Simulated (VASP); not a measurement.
# Where the states of SnO₂ lie

SnO₂ (space group P4₂/mnm, No. 136), a = 4.830 Å and c = 3.244 Å. A PBE calculation by VASP (a plane-wave cutoff of 520 eV and 10 × 10 × 14 k-points). The cell was relaxed with PBE. Zero is the top of the valence band.

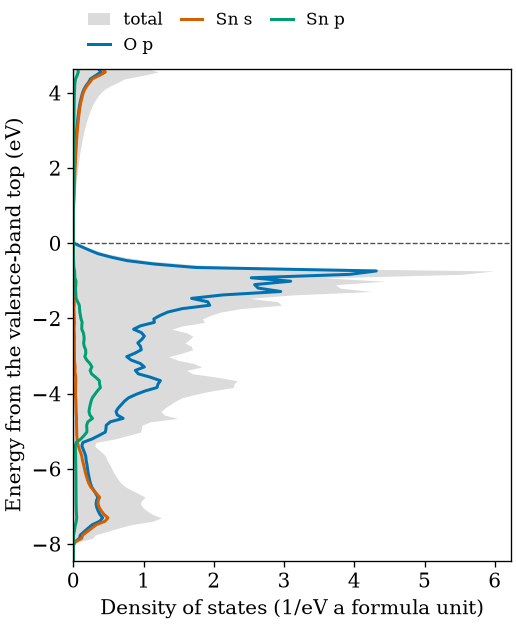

On the mesh of the run the filled and the empty states are 0.63 eV apart. The filled states reach without a break from zero down to about −7.9 eV and hold 12 electrons a formula unit; taken together they are mostly O p (about 60 %). The run's other 14 electrons a formula unit lie deeper. In the first eV above the gap the states are mainly Sn s (about 45 %). Gaps from PBE tend to be too small. Just above the gap the states are so sparse that the curve seems empty up to about 1.5 eV. The curves by orbital and the shares of the total count only what lies inside spheres round the atoms; the rest lies between them. Spin–orbit coupling is left out.

Measured cost: 2.7 min on 2 MPI ranks of AMD EPYC 9R45 (Zen 5), shared host (VASP, SCF and DOS, PBE, SnO2, 6 atoms, k-mesh 10×10×14, cutoff 520 eV).
